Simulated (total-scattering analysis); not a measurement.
# Who sits next to whom in glassy 88SiO₂–12BaO (mol %)?

The sample is glassy 88SiO₂–12BaO (mol %) at 300 K, 300 atoms in a periodic box. The method: classical molecular dynamics, Morse and Coulomb pair potential with partial charges (Pedone, Malavasi, Menziani, Cormack and Segre, J. Phys. Chem. B 110, 11780 (2006)). The density is 2.80 g/cm³. All curves are averages over 8.0 ps. How it was made: 300 atoms placed at random at 2.65 g/cm³, melted at 3500 K for 8 ps, cooled at 200 K/ps. So fast a quench leaves no time for crystals.

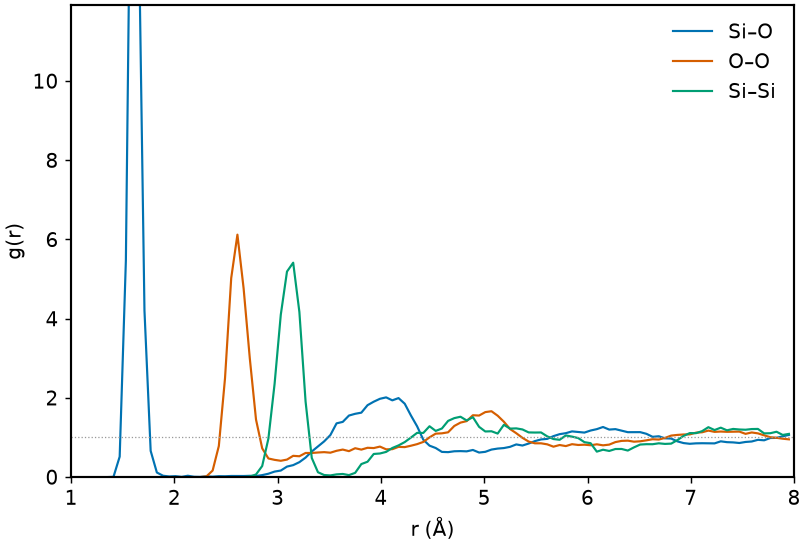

The first peak of Si–O runs out of the frame, up to g = 19. The Si–O curve has its first peak at 1.61 Å and its first minimum at 2.06 Å. Counting up to there gives 4.01 O atoms around each Si. Seen from O there are 1.88 Si: the same bonds, shared out over 2.13 times as many atoms. Between this shell and the next g(r) falls nearly to zero, so the count doesn't depend on the exact end. At larger r the curves settle towards 1, since the order is only local. Pairs with Ba aren't drawn. O–O and Si–Si pairs mostly aren't bonded: their first peaks are distances between second neighbours. Where g is still large at the end of a shell, the count depends much on where that end is set.

| pair a–b | first peak (Å) | end of the first shell (Å) | g there | b around a | a around b |
| --- | --- | --- | --- | --- | --- |
| Si–O | 1.61 | 2.06 | 0.02 | 4.01 | 1.88 |
| O–O | 2.60 | 3.02 | 0.44 | 6.01 | 6.01 |
| Si–Si | 3.14 | 3.56 | 0.06 | 3.85 | 3.85 |

Values given without a source come from calculations.

The run (LAMMPS, dynamics of 19604 steps in all, Ba3Si23O49, 300 atoms) took 32 s on 1 thread of Intel Xeon Platinum 8488C (Sapphire Rapids), shared host.
